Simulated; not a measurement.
## Quasiparticle gap of LiBH4 (Ama2)

Aim: the quasiparticle gap of LiBH4 (Ama2), starting from PBE.

Main program and level: unnamed code; PBE, then G0W0 on it, plane waves, PAW.

### Step 1. Set-up

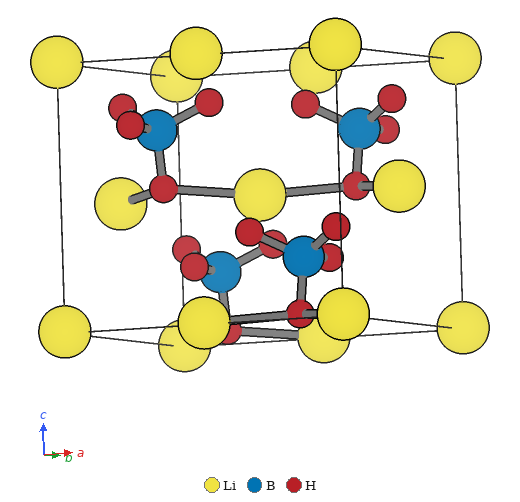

The cell as given, slightly off an axis (lithium yellow, boron blue, hydrogen red). This picture shows the conventional cell, with its axes. Bonds to atoms that aren't drawn are left out. Some periodic images of atoms are drawn too.

As a file:

```cif
data_structure
_symmetry_space_group_name_H-M 'P 1'
_symmetry_Int_Tables_number 1
_cell_length_a 6.3952
_cell_length_b 3.9636
_cell_length_c 3.9636
_cell_angle_alpha 90.539
_cell_angle_beta 90.000
_cell_angle_gamma 90.000
_cell_volume 100.47
loop_
_atom_site_label
_atom_site_type_symbol
_atom_site_fract_x
_atom_site_fract_y
_atom_site_fract_z
_atom_site_occupancy
Li1 Li 0.50000 0.00548 0.00548 1
Li2 Li 0.00000 0.00548 0.00548 1
B3 B 0.75000 0.51475 0.98126 1
B4 B 0.25000 0.98126 0.51475 1
H5 H 0.59484 0.52733 0.16323 1
H6 H 0.40516 0.16323 0.52733 1
H7 H 0.90516 0.52733 0.16323 1
H8 H 0.09484 0.16323 0.52733 1
H9 H 0.75000 0.73891 0.77324 1
H10 H 0.25000 0.77324 0.73891 1
H11 H 0.75000 0.25641 0.81095 1
H12 H 0.25000 0.81095 0.25641 1
```

The cell and positions are those that the Materials Project relaxed with its own functionals (PBE, PBE+U or r2SCAN), kept fixed. At the settings of the band run the largest force is still 0.09 eV/Å. The default PAW set here is soft_2. Its files were made with PBE.

### Step 2. The PBE band structure

Levels along a band path and on the mesh show where this functional puts the band edges.

This step: DFT, PBE, plane waves, PAW.

input.yaml

```yaml
crystal:
  lattice:
    - [6.395167, 0.0, 0.0]
    - [0.0, 2.815843, 2.789496]
    - [0.0, -2.815843, 2.789496]
  atoms:
    - { symbol: Li, position: [0.5, 0.005481, 0.005481] }
    - { symbol: Li, position: [0.0, 0.005481, 0.005481] }
    - { symbol: B, position: [0.75, 0.514749, 0.981264] }
    - { symbol: B, position: [0.25, 0.981264, 0.514749] }
    - { symbol: H, position: [0.594836, 0.52733, 0.163225] }
    - { symbol: H, position: [0.405164, 0.163225, 0.52733] }
    - { symbol: H, position: [0.905164, 0.52733, 0.163225] }
    - { symbol: H, position: [0.094836, 0.163225, 0.52733] }
    - { symbol: H, position: [0.75, 0.738911, 0.773245] }
    - { symbol: H, position: [0.25, 0.773245, 0.738911] }
    - { symbol: H, position: [0.75, 0.256414, 0.810946] }
    - { symbol: H, position: [0.25, 0.810946, 0.256414] }
kpoints:
  mp_grid: { grid: [4, 6, 6] }
  band_path:
    path:
      - [[0.0, 0.0, 0.0], [0.0, 0.5, -0.5], [0.0, 0.5046564633582, -0.4953435366418]]
      - [[0.0, 0.4953435366418, 0.4953435366418], [0.0, 0.0, 0.0], [0.5, 0.0, 0.0], [0.5, 0.4953435366418, 0.4953435366418]]
      - [[0.5, 0.5046564633582, -0.4953435366418], [0.5, 0.5, -0.5], [0.0, 0.5, -0.5]]
      - [[0.0, 0.0, 0.0], [0.0, 0.5, 4.754149027527e-18], [0.5, 0.5, 4.754149027527e-18], [0.5, 0.0, 0.0], [0.5, 0.5, -0.5]]
    npoints: 10
hamiltonian:
  xc: pbe
scf:
  occupations: { method: fermi_dirac, width: 0.02 }
  n_extra_bands: 8
output:
  eigenvalues: true
  forces: true
  stress: true
  write_density: true
  write_potential: true
  elf: true
  volumetric_format: npy
```

Launch:

```bash
> dft run input.yaml --threads 3 --pin off --max-ram 64512MiB --backend cuda --events-out ev --progress --plain --runs-dir out --devices 1 --max-vram 24GiB  # rebuilt from the run's record
```

Numbers of over 12 decimals in the logs are rounded to 6 here.

Output:

```text
scf.n_extra_bands = 8 over 10 filled bands (N_el = 20.0): the run solves 18 bands
GPUs: using 1 of 1 available (devices: 1).
Engine: dft, x86_64-unknown-linux-gnu
Pseudopotentials: kind: paw
Pseudopotential: Li, paw, valence charge 3, recommended cutoff 420 eV (normal), Li.paw
Pseudopotential: B, paw, valence charge 3, recommended cutoff 420 eV (normal), B.paw
Pseudopotential: H, paw, valence charge 1, recommended cutoff 420 eV (normal), H.paw
Functional definition: PBE
  parameter kappa = 0.804
  parameter beta = 0.066725
  exchange = pbe_x(kappa = kappa, mu = beta*pi^2/3)
  correlation = pbe_c(beta = beta)
device memory: the entry about to start is reckoned to put 1.8 GiB on a device that reports 71.3 GiB free (of which the cap on the GPU budget leaves the run 24.0 GiB)
GPU FFT provider: cuFFT
GPU libraries: cuBLAS 13.8.2, cuFFT 12.4.0, cuSOLVER 12.3.4
Crystal: 12 atoms, lattice volume = 100.465 Å³
Basis set: ecut = 420 eV, 1981 PW (Γ), exchange–correlation on 90×54×54 points (8 copies of the dense FFT grid, shifted against one another)
Bands: 18, of which v1, the nominal top of the filled ones, is band 10 counted from 1 (9 counted from 0)
Symmetry: 4 space group operations
Space group: Ama2 (ITA 40), of the structure as read, at distance tolerance 4.6e-5 Å
k-points: 39 of 144 (time reversal used)
Non-local potential: Li, projectors of the file, l = 0: 3, l = 1: 2, l = 2: 1
Non-local potential: B, projectors of the file, l = 0: 2, l = 1: 2, l = 2: 1
Non-local potential: H, projectors of the file, l = 0: 2, l = 1: 1
PAW form: soft (Blöchl's): semilocal exchange-correlation on the pseudo side does not see the compensation charge
PAW one-centre angular grid: Li, 110 points (default); XC on 64 Gauss nodes
PAW one-centre angular grid: B, 110 points (default); XC on 64 Gauss nodes
PAW one-centre angular grid: H, 110 points (default); XC on 64 Gauss nodes
Initial density: superposition of atomic densities (neutral atoms: chi_scale 0, normalization atom), corrected by the library's trained network
Initial wavefunctions: pseudopotential atomic-orbital guess
GPU buffer pool allocated for 32805 grid points (all kernels)
GPU transforms: local potential and band sums: pruned to the plane-wave sphere, on 45×27×27
Functional: x = pbe(κ = 0.804, μ = 0.219515), c = pbe(β = 0.066725)
SCF iter   1: F=—  HF=-851.975752 eV  |F-HF|=—  |Δ(HF+E_count)|=         —  Δρ=1.10e-3  dr2=8.16e-4  ethr=1.77e-3  ⟨swp⟩=7.6  Hψ=4322  notcnv=0
preconditioner: auto → none  [insulator: Δε(μ)=5.417 eV  Ē_g=11.505 eV  σ=0.020 eV  W_gap=1.00  n_scr=16 (ndim 8)  ℏωp=14.8 eV  f_vac=0.017  D(μ)=0.00/eV (n_scr^D=0)  ε∞_Penn≈2.7]
SCF iter   2: F=—  HF=-851.976314 eV  |F-HF|=—  |Δ(HF+E_count)|=   5.62e-4  Δρ=4.94e-4  dr2=1.52e-4  ethr=4.08e-6  ⟨swp⟩=2.9  Hψ=1592  notcnv=0  defer=116
SCF iter   3: F=—  HF=-851.976578 eV  |F-HF|=—  |Δ(HF+E_count)|=   2.64e-4  Δρ=1.43e-4  dr2=1.97e-5  ethr=7.58e-7  ⟨swp⟩=2.0  Hψ=1081  notcnv=0  defer=116
SCF iter   4: F=—  HF=-851.976663 eV  |F-HF|=—  |Δ(HF+E_count)|=   8.52e-5  Δρ=2.32e-5  dr2=3.28e-7  ethr=9.86e-8  ⟨swp⟩=2.0  Hψ=898  notcnv=0  defer=116
iter 5 did not close the SCF: its close was put off for the readings that it lacked (scf_convergence_deferred on its scf_iter line)
SCF iter   5: F=-851.976664 eV  HF=-851.976664 eV  |F-HF|=5.32e-8  |Δ(HF+E_count)|=   1.09e-6  Δρ=4.85e-6  dr2=1.31e-8  ethr=1.64e-9  ⟨swp⟩=2.0  Hψ=898  notcnv=0  defer=116
SCF iter   6: F=-851.976664 eV  HF=-851.976664 eV  |F-HF|=1.16e-9  |Δ(HF+E_count)|=   5.89e-8  Δρ=7.53e-7  dr2=4.29e-10  ethr=6.54e-11  ⟨swp⟩=7.7  Hψ=3848  notcnv=0
SCF 1 converged in 6 iterations: F = -851.976664 eV  dr2 = 4.29e-10
  greatest PAW one-centre occupation: 1.000 electrons in one spin orbital (limit 2), on the Li atom at site 1 (counted from 0), in its partial waves of l = 0
device memory: the entry about to start is reckoned to put 2.3 GiB on a device that reports 70.0 GiB free (of which the cap on the GPU budget leaves the run 24.0 GiB)
NSCF: frozen V_eff on 114 k-points, pencils in batches of 32, up to order 80
SCF converged after 6 iterations
Free energy (F): -851.976664 eV
Harris-Foulkes:  -851.976664 eV  (|F-HF|=1.16e-9)
Internal energy: -851.976664 eV  (E = F + TS)
E sigma→0 (E₀):  -851.976664 eV
Fermi energy:    0.628606 eV
--- Per-component energies (eV) ---
  E_band       = -255.051698
  E_kinetic    = 254.959306
  E_local      = -568.638635  (includes V_loc(G=0)·N_el)
  E_nonlocal   = -30.747056
  E_hartree    = 162.375971
  E_xc         = -159.402901
  E_vxc        = -198.719407  (∫ρ·V_xc dr)
  E_paw        = -203.947392  (= ΣΔE_a)
  E_vpaw       = -36.647570  (= ΣTr[D̂ρ^β])
  E_aug_tail   = -0.010419  (compensation charges beyond the density's cutoff)
  E_ewald      = -306.565537
  E_smearing   = -0.000000  (= −TS)
  E_closure    = -0.000000  (closes the sum)
  Σ components = -851.976664   (vs F -851.976664, Δ=0.00e0)
--- Forces (eV/Å), atoms counted from 1 ---
  atom   1  Li    -0.00000000     0.00000000    -0.07452979
  atom   2  Li    -0.00000000     0.00000000    -0.07452979
  atom   3  B      0.00000000    -0.08401612     0.03959590
  atom   4  B     -0.00000000     0.08401612     0.03959590
  atom   5  H      0.00069285     0.01637856    -0.01035325
  atom   6  H     -0.00069285    -0.01637856    -0.01035325
  atom   7  H     -0.00069285     0.01637856    -0.01035325
  atom   8  H      0.00069285    -0.01637856    -0.01035325
  atom   9  H      0.00000000     0.03965282     0.02061746
  atom  10  H      0.00000000    -0.03965282     0.02061746
  atom  11  H      0.00000000    -0.00159059     0.03502953
  atom  12  H      0.00000000     0.00159059     0.03502953
  max |Σ_I F_I| component: 1.32e-5 eV/Å
--- Stress (GPa, compression-positive) ---
       -0.418272      -0.000000      -0.000000
       -0.000000       0.627266      -0.000000
       -0.000000      -0.000000       0.329796
  P = ⅓ Tr σ = 0.1796 GPa (1.796 kbar)
--- Band table (eV; the first three rows and the last of 39) ---
  k-point 0: bands = [... 6 lower, -2.9124, -2.3310, -2.2571, -2.1812, 4.2102, 5.2116, 6.4666, 6.6496, ... 4 higher]
  k-point 1: bands = [... 6 lower, -2.9291, -2.5483, -2.4520, -2.1287, 4.5427, 5.5768, 6.5258, 6.8846, ... 4 higher]
  k-point 2: bands = [... 6 lower, -3.5669, -2.7698, -2.5037, -2.0935, 5.1431, 6.2461, 6.2665, 6.8114, ... 4 higher]
  k-point 38: bands = [... 6 lower, -3.5638, -3.5638, -3.0316, -3.0316, 4.1148, 4.1148, 6.6769, 6.6769, ... 4 higher]
```

Run time: 3.2 s. Hardware: 1 × NVIDIA H100 80GB HBM3 (shared by 3 runs) with 3 threads of AMD EPYC 7R13 (Zen 3), shared host; peak memory 1 GiB; 4.3 s of CPU time.

This step gave:

* pressure: 0.1796 GPa
* filled bands: 10
* gap: 5.408 eV
* valence top at: k = (0.000, 0.000, 0.333)
* conduction bottom at: Y
* least direct gap: 6.205 eV

Over mesh and path the gap is 5.408 eV, from k = (0.000, 0.000, 0.333) to k = (0.000, 0.500, -0.500). The least direct gap found is 6.205 eV, at k = (0.000, 0.500, -0.500).

The electronic bands at the labelled points (eV, zero at the top of the highest nominally filled band):

```
     point  band 7  band 8  band 9  band 10  band 11  band 12  band 13  band 14
         Γ   -0.82   -0.24   -0.16    -0.09     6.30     7.31     8.56     8.74
         Y   -1.84   -1.16   -1.09    -0.80     5.41     5.67     7.00     9.03
        F0   -1.84   -1.16   -1.09    -0.80     5.41     5.67     7.01     9.03
jump to Δ0   -1.84   -1.16   -1.09    -0.80     5.41     5.67     7.01     9.03
         Γ   -0.82   -0.24   -0.16    -0.09     6.30     7.31     8.56     8.74
         Z   -0.84   -0.84   -0.29    -0.29     7.14     7.14     9.00     9.00
        B0   -1.47   -1.47   -0.94    -0.94     6.21     6.21     8.77     8.77
jump to G0   -1.47   -1.47   -0.94    -0.94     6.21     6.21     8.77     8.77
         T   -1.47   -1.47   -0.94    -0.94     6.21     6.21     8.77     8.77
         Y   -1.84   -1.16   -1.09    -0.80     5.41     5.67     7.00     9.03
 jump to Γ   -0.82   -0.24   -0.16    -0.09     6.30     7.31     8.56     8.74
         S   -1.56   -0.94   -0.29    -0.02     7.72     8.31     8.42     8.56
         R   -0.76   -0.57   -0.21    -0.14     6.99     7.71     8.29     8.58
         Z   -0.84   -0.84   -0.29    -0.29     7.14     7.14     9.00     9.00
         T   -1.47   -1.47   -0.94    -0.94     6.21     6.21     8.77     8.77
```

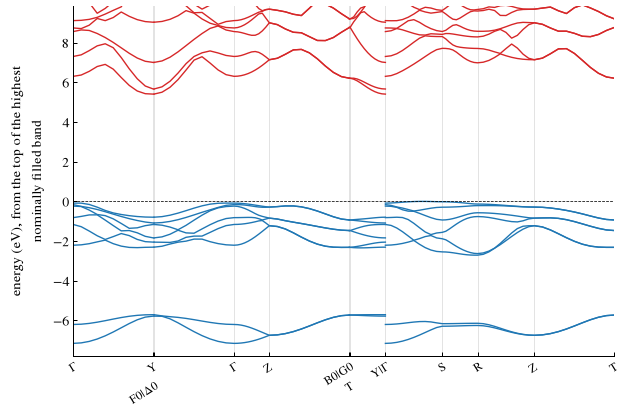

Electronic bands along the path; lines of filled and empty bands in two colours.

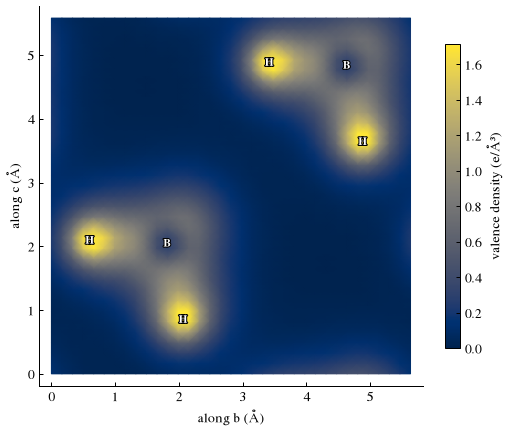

Valence density in the bc plane of the conventional cell at fractional x = 0.250, with atoms of B and H within 0.2 Å of it. It is the smooth field of the valence electrons, not physical close to the nuclei. The map starts off the cell's origin, so that atoms lie inside it.

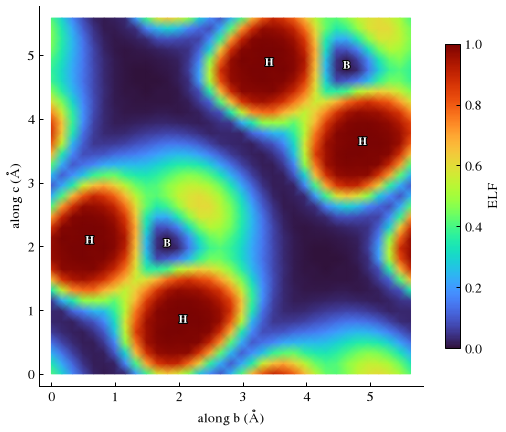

ELF in the bc plane of the conventional cell at fractional x = 0.250, with atoms of B and H within 0.2 Å of it. It is the smooth field of the valence electrons, not physical close to the nuclei. The map starts off the cell's origin, so that atoms lie inside it.

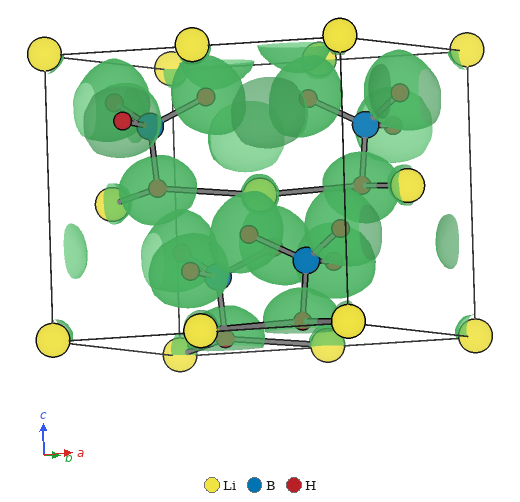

Surface of ELF = 0.85. Bonds to atoms that aren't drawn are left out.

(Continued in part 2 of 2.)

[Paths, hosts, dates, memory and timing lines, banners, echoed tables and standing remarks are left out of the program output.]

[Logs are printed without paths, hosts, clocks, repeated set-up lines and the standing remarks that a program may print on its own settings, such as how far it seeks lower states.]

[Runs of the session that timed out or met a known fault of the program may be left out.]

[Cells called generated may have been cut or substituted from an entry of the Crystallography Open Database or the Materials Project.]

[Hosts, paths, dates, database ids (printed as entryN), source tags and the programs' standing remarks are cut or masked in the printed files.]

[Where an RPA ε∞ is given, it is that of the G0W0 mesh and is not shown converged in it. Names of k-points follow the symmetry that the program found, which can be lower than the space group named. Band edges on a path are those of the sampled points; other points can move an edge, and change direct to indirect where valleys lie close.]

[Hybrid gaps are those of their k-mesh and are not shown converged in it.]
